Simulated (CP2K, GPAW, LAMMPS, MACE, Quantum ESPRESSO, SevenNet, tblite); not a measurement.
# GPAW on amorphous Ge (66 atoms): settings against a plane-wave reference

How do the settings of GPAW change the result for amorphous Ge (66 atoms)? A plane-wave run serves as the yardstick.

Calculated with GPAW 26.7.0; the method is named at each step.

### 1. Starting point

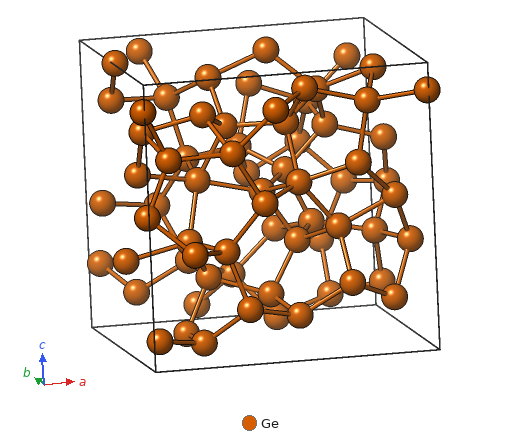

The cell as given, slightly off an axis (germanium orange). Some periodic images of atoms are drawn too.

The cell holds 66 atoms: 66 Ge. Its edges and angles: a = 11.531 Å, b = 11.531 Å, c = 11.531 Å, α = 90.0°, β = 90.0°, γ = 90.0°. 66 atoms (66 Ge) placed at random at 5.19 g/cm³, melted at 3500 K for 10 ps at fixed volume with the Tersoff potential (Tersoff, Phys. Rev. B 39, 5566 (1989)). Quenched from 3500 K to 300 K at 5 K/ps and fixed volume, held 5 ps, then minimised at fixed cell.

The yardstick, on the same geometry:

* method: Kohn-Sham DFT, PBE, SSSP efficiency 1.3.0 pseudopotentials, plane waves (Quantum ESPRESSO 7.5); sssp-pbe-1.3.0-efficiency, cutoffs 45/360 Ry, Γ point
* r.m.s. force component: 0.2244 eV/Å
* longest force: 0.7198 eV/Å
* pressure: 2.938 GPa
* time: 15 min on 1 thread of Arm Neoverse V1, shared host
* CPU time: 15 min

### 2. PBE, LCAO dzp, h 0.2 Å

Method: Kohn-Sham DFT, PBE, PAW, atomic orbitals (dzp).

The input, run.py:

```python
import numpy as np
from ase.io import read
from gpaw import GPAW, FermiDirac

atoms = read("structure.xyz")
atoms.calc = GPAW(
    mode="lcao",
    basis="dzp",
    h=0.2,
    xc="PBE",
    kpts={"size": (1, 1, 1), "gamma": True},
    occupations=FermiDirac(0.05),
    maxiter=200,
    symmetry={"point_group": False},
    txt="gpaw.txt",
)
energy = atoms.get_potential_energy(force_consistent=True)
forces = atoms.get_forces()
print(f"energy {energy:.6f} eV")
print("forces (eV/A)")
for i, (a, f) in enumerate(zip(atoms, forces)):
    print(f"{i:4d} {a.symbol:2s} {f[0]:10.5f} {f[1]:10.5f} {f[2]:10.5f}")
print(f"Fermi level {atoms.calc.get_fermi_level():.4f} eV")
for k in range(len(atoms.calc.get_ibz_k_points())):
    for s in range(atoms.calc.get_number_of_spins()):
        e = atoms.calc.get_eigenvalues(kpt=k, spin=s)
        n = np.searchsorted(e, atoms.calc.get_fermi_level())
        print(f"k {k} spin {s} levels about the Fermi level:", np.round(e[max(n - 6, 0):n], 4).tolist(), "|", np.round(e[n:n + 6], 4).tolist())
```

The input, structure.xyz:

```xyz
66
Lattice="11.53150 0.00000 0.00000 0.00000 11.53150 0.00000 0.00000 0.00000 11.53150" Properties=species:S:1:pos:R:3 pbc="T T T"
Ge 0.69558 5.01574 7.07976
Ge 11.18521 7.18966 7.45638
Ge 0.03909 0.47960 10.35563
Ge 2.56841 4.52081 4.31670
Ge 2.16700 10.46645 11.08558
Ge 6.99362 2.19191 10.51950
Ge 8.19613 5.61849 9.86508
Ge 3.54859 2.10796 4.22676
Ge 4.25708 11.39185 0.60690
Ge 0.44281 11.46992 2.54316
Ge 6.38949 9.77133 9.57311
Ge 5.93100 5.22308 1.86707
Ge 6.56534 4.02034 8.90970
Ge 5.39628 0.38561 10.03656
Ge 8.83959 7.24466 8.13697
Ge 6.55946 2.85762 1.32808
Ge 10.63458 7.04990 3.77161
Ge 3.73252 1.09987 8.30983
Ge 10.71380 3.39015 5.76713
Ge 6.78802 3.07637 6.62819
Ge 0.63089 3.55747 9.02870
Ge 3.39706 8.25379 7.03375
Ge 8.59224 2.16504 2.59366
Ge 6.91971 8.85412 0.30558
Ge 5.76021 5.28754 5.99453
Ge 4.06854 6.64145 10.48432
Ge 0.60909 1.75556 0.90799
Ge 3.34944 8.45674 2.90986
Ge 9.34478 11.24955 2.86950
Ge 4.36052 1.93879 1.87318
Ge 9.01279 2.09550 7.39838
Ge 8.40566 3.47859 4.67810
Ge 10.42678 9.86405 10.34664
Ge 1.40800 9.40198 1.63759
Ge 10.27514 10.75128 5.22342
Ge 5.02808 1.42921 6.15494
Ge 10.53426 3.42785 1.66653
Ge 3.02160 3.13703 9.61335
Ge 11.03311 7.88870 1.56044
Ge 5.35857 9.68185 2.01421
Ge 0.00923 4.66392 3.72963
Ge 1.86683 0.30927 4.50040
Ge 10.26684 4.36421 10.78149
Ge 2.36903 9.35989 5.05414
Ge 9.25357 9.48270 0.94870
Ge 7.15749 7.28802 6.43954
Ge 0.01822 8.61657 5.44102
Ge 0.25646 6.28317 11.40673
Ge 0.16928 1.09411 6.00641
Ge 3.60728 5.97608 2.60335
Ge 3.24773 5.69137 6.56154
Ge 5.69218 9.04427 7.23498
Ge 9.48016 2.08455 9.86370
Ge 0.40533 7.99583 9.64068
Ge 8.66396 9.66017 8.71851
Ge 8.59131 11.24460 6.85513
[... 6 atom lines left out ...]
Ge 2.51168 5.49234 0.49908
Ge 7.23094 9.95607 3.66091
Ge 1.12963 1.11683 8.23326
Ge 6.44184 6.55796 11.41238
```

Launch:

```sh
$ OMP_NUM_THREADS=1 python run.py > output.txt
```

The log of the run:

```text
energy -273.764846 eV
forces (eV/A)
   0 Ge    0.05140   -0.06383    0.17351
   1 Ge   -0.22028    0.06585    0.07609
   2 Ge    0.20041   -0.22430    0.08911
   3 Ge    0.04542   -0.03599    0.01174
   4 Ge   -0.11314    0.24431   -0.32433
   5 Ge    0.39042    0.06723   -0.11411
   6 Ge    0.35854   -0.15923    0.02582
   7 Ge    0.06597   -0.01664   -0.08652
   8 Ge   -0.28460    0.08420    0.14052
   9 Ge   -0.03191   -0.44957   -0.02593
  10 Ge    0.21388   -0.41930   -0.28421
  11 Ge   -0.06828   -0.01185   -0.51566
  12 Ge    0.19965   -0.02346    0.02424
  13 Ge   -0.04551    0.06240   -0.13229
  14 Ge    0.20618    0.02847    0.03537
  15 Ge   -0.12188   -0.03905   -0.07324
  16 Ge   -0.34906   -0.10928    0.33317
  17 Ge   -0.40283    0.01569   -0.20846
  18 Ge   -0.06166    0.03354    0.17409
  19 Ge   -0.14141   -0.11713   -0.17306
  20 Ge    0.19095   -0.08429   -0.02596
  21 Ge   -0.06001    0.12330    0.20647
  22 Ge    0.08667   -0.42913    0.20373
  23 Ge   -0.07980    0.07031   -0.18912
[...]
58 Ge    0.01639   -0.00107   -0.07430
  59 Ge    0.05139    0.37839   -0.68873
  60 Ge    0.06067    0.23571   -0.17316
  61 Ge   -0.16742    0.18721   -0.01189
  62 Ge   -0.47082   -0.07569    0.05164
  63 Ge   -0.18897    0.44005   -0.13088
  64 Ge    0.33065    0.41239    0.28611
  65 Ge   -0.04056   -0.40423    0.05268
Fermi level 5.5020 eV
k 0 spin 0 levels about the Fermi level: [4.7747, 4.9186, 4.9998, 5.1327, 5.2488, 5.4293] | [5.6017, 5.6596, 5.6667, 6.0473, 6.1201, 6.257]
```

gpaw.txt:

```text
Input parameters:
  mode=LCAO(),
  basis={'default': 'dzp'},
  h=0.2,
  kpts=MonkhorstPack(size=(1, 1, 1), gamma=True),
  maxiter=200,
  occupations=Occupations(name='fermi-dirac', width=0.05, fixmagmom=False),
  symmetry=Symmetry(point_group=False),
  xc=XC(name='PBE')
Unit cell  # Å
| periodic |         x |         y |         z |   lengths |    angles |
|----------|-----------|-----------|-----------|-----------|-----------|
|      yes | 11.531500 |  0.000000 |  0.000000 | 11.531500 | 90.000000 |
|      yes |  0.000000 | 11.531500 |  0.000000 | 11.531500 | 90.000000 |
|      yes |  0.000000 |  0.000000 | 11.531500 | 11.531500 | 90.000000 |
Number of symmetries: 1
Symmetry operations  # r_c * U_cc + t_c -> r_c
|   | kind |            matrix            |
|---|------|------------------------------|
| 0 |  E   |  1, 0, 0,  0, 1, 0,  0, 0, 1 |
BZ-sampling:
  Number of BZ points: 1
  Number of IBZ points: 1
  Monkhorst-Pack size: [1, 1, 1]
  Monkhorst-Pack shift: [0, 0, 0]
[... lines left out ...]
  Fermi-Dirac:
[... lines left out ...]
xc functional:
  name: PBE with 2 nearest neighbor stencil
interpolation: tri-quintic # 5. degree polynomial
convergence criteria:
- Maximum [total energy] change in last 3 cyles: 0.0005 eV / valence electron
- Maximum integral of absolute [dens]ity change: 0.0001 electrons / valence electron
- Maximum integral of absolute [eigenst]ate change: 4e-08 eV^2 / valence electron
maximum number of iterations: 200
SCF iterations
|iter     |      energy | eigst |  dens |
|---------|-------------|-------|-------|
|iter:   1| -274.191533 |      c|       |
|iter:   2| -274.021044 |      c| -1.06 |
|iter:   3| -279.257172 |      c| -1.08 |
|iter:   4| -279.865153 |      c| -1.24 |
|iter:   5| -274.073475 |      c| -1.19 |
|iter:   6| -273.793655 |      c| -1.83 |
|iter:   7| -273.737010 |      c| -2.09 |
|iter:   8| -273.714245c|      c| -2.33 |
|iter:   9| -273.712659c|      c| -2.53 |
|iter:  10| -273.705340c|      c| -2.65 |
|iter:  11| -273.703880c|      c| -2.98 |
|iter:  12| -273.703728c|      c| -3.34 |
|iter:  13| -273.703836c|      c| -3.56 |
|iter:  14| -273.703641c|      c| -3.86 |
|iter:  15| -273.703750c|      c| -4.20c|
Converged in 15 steps
Energy contributions relative to reference atoms: (reference = -3768444.098265)
Energy contributions:
  Kinetic:        1027.433823
  Coulomb:        -922.119239
  Zero:              0.449104
  External:          0.000000
  Xc:             -379.406342
  Entropy:          -0.122192
  Spinorbit:         0.000000
  ----------------------------
  Free energy:    -273.764846
  Extrapolated:   -273.703750
dipole moment: (-175.983568, 67.285614, 24.435303)  # |e|*Ang
Fermi level: 5.502
Eigenvalues  # (at kpt = [0.000, 0.000, 0.000])
| band index |      eig [eV] | occ [0-2] |
|------------|---------------|-----------|
|          0 |        -7.049 |     2.000 |
|        ... |               |           |
|        124 |         4.645 |     2.000 |
|        125 |         4.739 |     2.000 |
[...]
|        139 |         6.411 |     0.000 |
|        ... |               |           |
|        162 |         8.010 |     0.000 |
Gap: 0.172 eV
Transition (v -> c):
  (s=0, k=0, n=131, [0.00, 0.00, 0.00]) -> (s=0, k=0, n=132, [0.00, 0.00, 0.00])
No difference between direct/indirect transitions
```

Banners, paths, timers and routine set-up lines are dropped from the logs unmarked, and long logs keep their key lines alone; longer cuts are marked.

Numbers from this run, and their distance from the reference:

```
r.m.s. force component                           : 0.2472 eV/Å
r.m.s. difference of force components            : 42.84 meV/Å
longest difference of force vectors              : 150 meV/Å
force difference over r.m.s. force               : 19.09 %
slope of forces against the reference's          : 1.089
correlation of force components                  : 0.9881
gap (highest filled to lowest empty level) : 0.1724 eV
```

Levels nearest the highest filled one (eV from it): -0.65, -0.51, -0.43, -0.30, -0.18, 0.00, 0.17, 0.23, 0.24, 0.62, 0.69, 0.83.

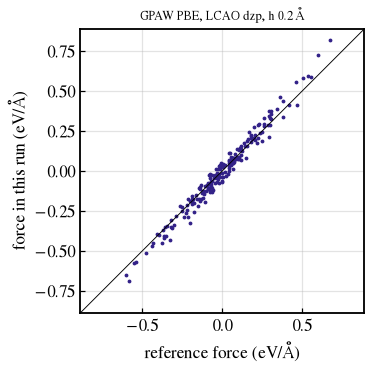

Force components against those of the reference; the line marks equality.

A closer look about Ge56, picked at random: 13 atoms, nearest first, numbered in the order of the input, with positions taken from that point.

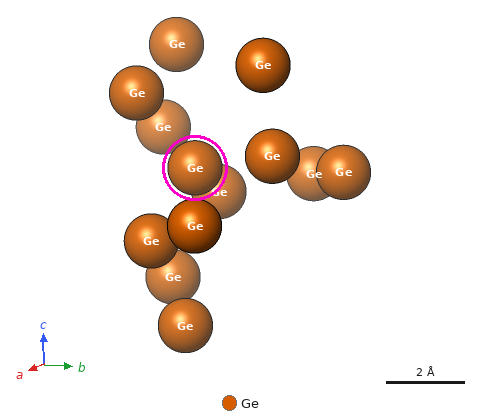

The atoms of the table, within 4.1 Å (arrows a, b, c point along x, y, z); some may hide others; the central atom is ringed.

| atom | x | y | z | distance (Å) | Fx | Fy | Fz (eV/Å) |
| --- | --- | --- | --- | --- | --- | --- | --- |
| Ge56 | 0.00 | 0.00 | 0.00 | 0.00 | -0.65 | -0.10 | 0.30 |
| Ge35 | 1.68 | -0.49 | -1.63 | 2.40 | -0.08 | -0.17 | -0.20 |
| Ge55 | 0.07 | -1.58 | 1.86 | 2.45 | -0.10 | 0.15 | 0.08 |
| Ge62 | -2.20 | -0.34 | -1.05 | 2.46 | -0.17 | 0.19 | -0.01 |
| Ge31 | 0.42 | 2.38 | 0.54 | 2.48 | 0.23 | 0.29 | 0.59 |
| Ge49 | 3.11 | 1.38 | -0.85 | 3.51 | -0.13 | 0.04 | -0.35 |
| Ge52 | -2.90 | -2.20 | 0.38 | 3.66 | -0.45 | 0.08 | 0.58 |
| Ge64 | -1.36 | -1.29 | -3.19 | 3.70 | -0.19 | 0.44 | -0.13 |
| Ge11 | -2.20 | -1.47 | 2.72 | 3.80 | 0.21 | -0.42 | -0.28 |
| Ge20 | -1.80 | 3.36 | -0.23 | 3.82 | -0.14 | -0.12 | -0.17 |
| Ge53 | 0.89 | 2.37 | 3.01 | 3.93 | -0.21 | -0.22 | 0.20 |
| Ge36 | -3.56 | 1.72 | -0.70 | 4.02 | -0.24 | -0.17 | -0.04 |
| Ge29 | 0.75 | 0.00 | -3.99 | 4.06 | 0.15 | 0.29 | -0.26 |

Atoms are counted from 1 here, from 0 in the log.

Forces lie 19 % from the reference's.

### 3. PBE, LCAO szp(dzp), h 0.2 Å

Method: Kohn-Sham DFT, PBE, PAW, atomic orbitals (szp(dzp)).

run.py, as its differences from that of step 2:

```diff
@@ -7,3 +7,3 @@
     mode="lcao",
-    basis="dzp",
+    basis="szp(dzp)",
     h=0.2,
```

structure.xyz is that of step 2.

The log of the run:

```text
energy -263.790915 eV
forces (eV/A)
   0 Ge    0.16380   -0.11013    0.12028
   1 Ge   -0.19095    0.12352    0.01029
   2 Ge    0.23882   -0.18251    0.13949
   3 Ge   -0.03793   -0.12051    0.04863
   4 Ge   -0.15392    0.39774   -0.44657
   5 Ge    0.47268    0.05561   -0.13919
[...]
63 Ge   -0.15432    0.47776   -0.15557
  64 Ge    0.32804    0.27894    0.23700
  65 Ge   -0.03899   -0.51491   -0.04359
Fermi level 5.3324 eV
k 0 spin 0 levels about the Fermi level: [4.5777, 4.7167, 4.8133, 4.9507, 5.0591, 5.259] | [5.4291, 5.4893, 5.5184, 5.8856, 5.9882, 6.1378]
```

gpaw.txt:

```text
Input parameters:
  mode=LCAO(),
  basis={'default': 'szp(dzp)'},
  h=0.2,
  kpts=MonkhorstPack(size=(1, 1, 1), gamma=True),
  maxiter=200,
  occupations=Occupations(name='fermi-dirac', width=0.05, fixmagmom=False),
[... lines left out ...]
  Fermi-Dirac:
[... lines left out ...]
convergence criteria:
- Maximum [total energy] change in last 3 cyles: 0.0005 eV / valence electron
[... lines left out ...]
Converged in 15 steps
[... lines left out ...]
  Free energy:    -263.790915
[... lines left out ...]
Fermi level: 5.332
[... lines left out ...]
|        ... |               |           |
|        162 |         8.010 |     0.000 |
Gap: 0.170 eV
Transition (v -> c):
  (s=0, k=0, n=131, [0.00, 0.00, 0.00]) -> (s=0, k=0, n=132, [0.00, 0.00, 0.00])
No difference between direct/indirect transitions
```

Against the reference:

* r.m.s. force component: 0.2965 eV/Å
* r.m.s. difference of force components: 114.1 meV/Å
* longest difference of force vectors: 364.9 meV/Å
* force difference over r.m.s. force: 50.85 %
* slope of forces against the reference's: 1.244
* correlation of force components: 0.9413
* gap (highest filled to lowest empty level): 0.1701 eV

This is a coarse setting, run to see what it loses.

Against the first run (19 %), the force difference from the reference is 51 %, with 594 basis functions against 858: the smaller basis costs accuracy.

### 4. PBE, LCAO dzp, h 0.2 Å, other mixer settings

Method: Kohn-Sham DFT, PBE, PAW, atomic orbitals (dzp).

run.py, as its differences from that of step 3:

```diff
@@ -2,3 +2,3 @@
 from ase.io import read
-from gpaw import GPAW, FermiDirac
+from gpaw import GPAW, FermiDirac, Mixer
 
@@ -7,3 +7,3 @@
     mode="lcao",
-    basis="szp(dzp)",
+    basis="dzp",
     h=0.2,
@@ -12,2 +12,3 @@
     occupations=FermiDirac(0.05),
+    mixer=Mixer(0.03, 7, 100),
     maxiter=200,
```

structure.xyz is that of step 3.

The log of the run:

```text
energy -273.764842 eV
forces (eV/A)
   0 Ge    0.05075   -0.06209    0.17231
   1 Ge   -0.22038    0.06468    0.07486
   2 Ge    0.19890   -0.22567    0.09211
   3 Ge    0.04318   -0.03646    0.01290
   4 Ge   -0.11092    0.24193   -0.32333
   5 Ge    0.38897    0.06397   -0.11262
[...]
63 Ge   -0.19112    0.43962   -0.13107
  64 Ge    0.33204    0.41010    0.28490
  65 Ge   -0.03987   -0.40493    0.05132
Fermi level 5.5018 eV
k 0 spin 0 levels about the Fermi level: [4.7747, 4.9185, 4.9996, 5.1324, 5.2487, 5.4293] | [5.6015, 5.6594, 5.6666, 6.0472, 6.12, 6.2569]
```

gpaw.txt:

```text
Input parameters:
  mode=LCAO(),
  basis={'default': 'dzp'},
  h=0.2,
  kpts=MonkhorstPack(size=(1, 1, 1), gamma=True),
  maxiter=200,
[... lines left out ...]
  occupations=Occupations(name='fermi-dirac', width=0.05, fixmagmom=False),
[... lines left out ...]
  Fermi-Dirac:
[... lines left out ...]
convergence criteria:
- Maximum [total energy] change in last 3 cyles: 0.0005 eV / valence electron
[... lines left out ...]
Converged in 19 steps
[... lines left out ...]
  Free energy:    -273.764842
[... lines left out ...]
Fermi level: 5.502
[... lines left out ...]
|        ... |               |           |
|        162 |         8.010 |     0.000 |
Gap: 0.172 eV
Transition (v -> c):
  (s=0, k=0, n=131, [0.00, 0.00, 0.00]) -> (s=0, k=0, n=132, [0.00, 0.00, 0.00])
No difference between direct/indirect transitions
```

Numbers from this run, and their distance from the reference:

```yaml
r_m_s_force_component: 0.2471 eV/Å
r_m_s_difference_of_force_components: 42.92 meV/Å
longest_difference_of_force_vectors: 150.2 meV/Å
force_difference_over_r_m_s_force: 19.13 %
slope_of_forces_against_the_reference_s: 1.088
correlation_of_force_components: 0.988
spacing_of_highest_filled_and_lowest_empty_level: 0.1722 eV
energy_less_the_same_level_run_s: 0.0001 meV/atom
r_m_s_force_difference_from_the_same_level_run: 1.69 meV/Å
```

Against the first run (19 %), the force difference from the reference is 19 %: another solver or mixer reaches the same state.

### 5. PBE, LCAO sz(dzp), h 0.2 Å

Method: Kohn-Sham DFT, PBE, PAW, atomic orbitals (sz(dzp)).

run.py, as its differences from that of step 4:

```diff
@@ -2,3 +2,3 @@
 from ase.io import read
-from gpaw import GPAW, FermiDirac, Mixer
+from gpaw import GPAW, FermiDirac
 
@@ -7,3 +7,3 @@
     mode="lcao",
-    basis="dzp",
+    basis="sz(dzp)",
     h=0.2,
@@ -12,3 +12,2 @@
     occupations=FermiDirac(0.05),
-    mixer=Mixer(0.03, 7, 100),
     maxiter=200,
```

structure.xyz is that of step 4.

The log of the run:

```text
energy -256.606291 eV
forces (eV/A)
   0 Ge    0.13853   -0.11241    0.19813
   1 Ge   -0.19111    0.15978    0.02057
   2 Ge    0.25871   -0.27061    0.15694
   3 Ge   -0.03627   -0.17142   -0.00111
   4 Ge   -0.05053    0.44688   -0.45014
   5 Ge    0.45511    0.04410   -0.12672
   6 Ge    0.52291   -0.18351    0.11344
   7 Ge    0.09165    0.13363   -0.08350
   8 Ge   -0.45789    0.05981    0.14863
   9 Ge   -0.12626   -0.46610   -0.05839
  10 Ge    0.06929   -0.60276   -0.30791
  11 Ge   -0.16866   -0.06519   -0.55076
[...]
61 Ge   -0.26941    0.24353   -0.09629
  62 Ge   -0.60587   -0.05749    0.05005
  63 Ge   -0.22367    0.48171   -0.15206
  64 Ge    0.24254    0.19602    0.12304
  65 Ge   -0.05911   -0.54169    0.00404
Fermi level 5.4141 eV
k 0 spin 0 levels about the Fermi level: [4.6064, 4.7444, 4.8614, 4.9981, 5.1078, 5.343] | [5.5065, 5.5687, 5.6168, 5.9797, 6.1053, 6.2808]
```

gpaw.txt:

```text
Input parameters:
  mode=LCAO(),
  basis={'default': 'sz(dzp)'},
  h=0.2,
  kpts=MonkhorstPack(size=(1, 1, 1), gamma=True),
  maxiter=200,
  occupations=Occupations(name='fermi-dirac', width=0.05, fixmagmom=False),
  symmetry=Symmetry(point_group=False),
  xc=XC(name='PBE')
[... lines left out ...]
  Fermi-Dirac:
[... lines left out ...]
convergence criteria:
- Maximum [total energy] change in last 3 cyles: 0.0005 eV / valence electron
[... lines left out ...]
Converged in 14 steps
[... lines left out ...]
  Free energy:    -256.606291
[... lines left out ...]
Fermi level: 5.414
[... lines left out ...]
|          0 |        -7.345 |     2.000 |
|        ... |               |           |
|        124 |         4.476 |     2.000 |
|        125 |         4.564 |     2.000 |
[...]
|        139 |         6.415 |     0.000 |
|        ... |               |           |
|        162 |         8.303 |     0.000 |
Gap: 0.164 eV
Transition (v -> c):
  (s=0, k=0, n=131, [0.00, 0.00, 0.00]) -> (s=0, k=0, n=132, [0.00, 0.00, 0.00])
No difference between direct/indirect transitions
```

Compared with the plane-wave run:

```yaml
r_m_s_force_component: 0.3115 eV/Å
r_m_s_difference_of_force_components: 132.8 meV/Å
longest_difference_of_force_vectors: 417.9 meV/Å
force_difference_over_r_m_s_force: 59.18 %
slope_of_forces_against_the_reference_s: 1.288
correlation_of_force_components: 0.9282
spacing_of_highest_filled_and_lowest_empty_level: 0.1635 eV
```

This is a coarse setting, run to see what it loses.

Against the first run (19 %), the force difference from the reference is 59 %, with 264 basis functions against 858: the smaller basis costs accuracy.

(Continued in part 2 of 2.)

[Also dropped from logs without a mark: logging warnings of Python, and SIESTA's first energy breakdown and zero terms.]

[Logs are printed without paths, hosts, clocks, repeated set-up lines and the standing remarks that a program may print on its own settings, such as how far it seeks lower states.]

[Hosts, paths, dates, database ids (printed as entryN), source tags and the programs' standing remarks are cut or masked in the printed files.]
